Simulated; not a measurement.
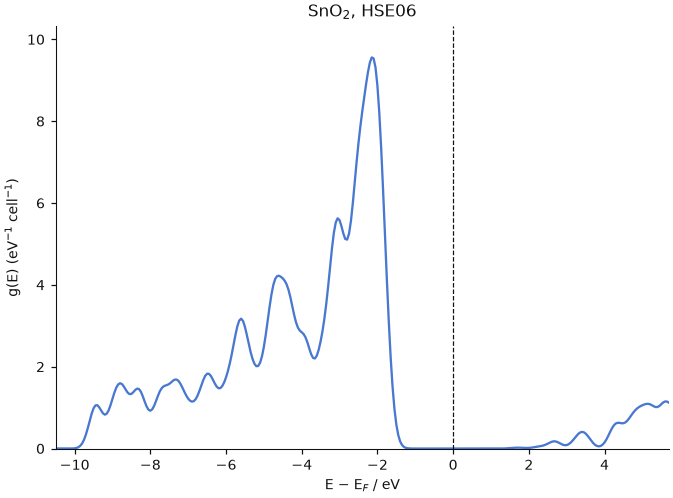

Density of states. Energies are counted from the Fermi level, put mid-gap where there is a gap. The curve is built from the levels of the k mesh with Gaussians 0.4 eV wide, which also blur the band edges.

Calculation on SnO$_{2}$, space group I4_1/amd, 6 atoms in the cell.

Method: DFT, HSE06, plane waves, PAW, no spin polarisation, 6×6×6 k mesh, 420 eV cutoff.

Q: Metal or insulator, going by the density of states?

A: There is a gap; over the k points computed it is 3.40 eV (indirect; the smallest direct gap is 3.87 eV).

Q: How wide is the upper valence band?

A: The upper group of valence states starts about 7.8 eV under the valence-band top (which lies at −1.7 eV on this axis), with a gap beneath it; it holds about 24 electrons a cell.

Q: Where is the tallest peak of the filled states in the window?

A: Within the window shown, the tallest peak of the filled states lies 0.4 eV under the valence-band top, at about 9.6 states per eV and cell.

Run time: the HSE06 single point behind this (6 atoms in its input) took 3.7 min (wall time) on 4 threads of Arm Neoverse V1. The command was `dft run input.yaml --threads 4 --pin off --max-ram 5529MiB --backend cpu --events-out ev --progress --plain --runs-dir out`. The host was shared, and the program was a development build.
